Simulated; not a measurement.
# Cl on the S site in Li₂SiS₃: how the atoms around it move

Cl on the S site in Li₂SiS₃, a crystal with space group Cmc2₁: neutral, in a supercell of 48 atoms whose total spin moment was set to 1 μB. The atoms were relaxed with PBEsol.

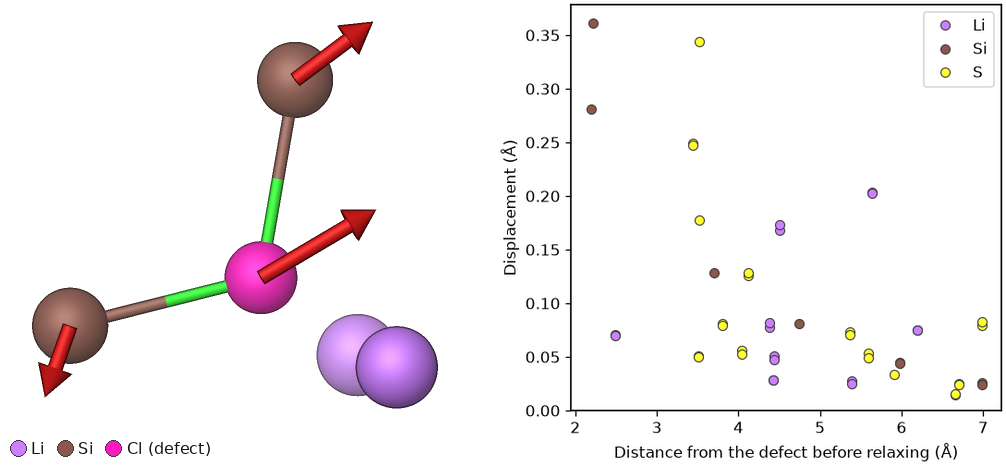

Left: the surroundings of the defect before relaxing, with arrows 3 times as long as the displacements. Right: how far each other atom moves.

The nearest neighbours of the Cl atom are two Si. Some of them move toward it and others away: Si from 2.19–2.22 Å to 2.17–2.85 Å. Two Li from farther out come as near as that, 2.45–2.46 Å away. Cl itself leaves the site's centre by 0.50 Å. The largest displacement of another atom is 0.36 Å; beyond 4.5 Å, half the shortest distance between a defect and its periodic image, no atom moves by more than 0.21 Å.

Measured cost: 59 s on 4 threads of Arm Neoverse V2, shared host (relaxation of atoms, PBEsol, spin-polarised, Li16Si8S23Cl, 48 atoms, k-mesh 1×1×1, cutoff 420 eV).
